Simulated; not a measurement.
# Atoms in K₂PdBr₆

K₂PdBr₆ (space group Fm3̄m, No. 225), a = 10.522 Å. The picture shows the structure after relaxing cell and atoms with PBE.

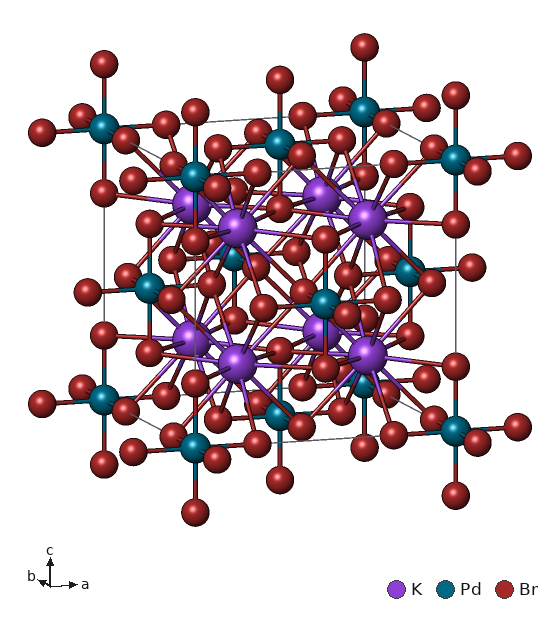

Atoms beyond the cell are drawn where they complete the neighbours of those inside.

**How many Br atoms surround each K, and how are they arranged?** Twelve Br, at the corners of a cuboctahedron, 3.72 Å away.

**By how many Br atoms is Pd surrounded, and in which shape?** Six Br, at the corners of a regular octahedron, 2.50 Å away.

**And seen from Br: to which atoms is it bound?** To four K and one Pd.

The structure is taken as given: this run doesn't tell whether it is the form that the compound takes at room conditions.

Measured cost: 29 s on 1 thread of Arm Neoverse V2, shared host (cell relaxation, PBE, K2PdBr6, 9 atoms, k-mesh 5×5×5, cutoff 420 eV).
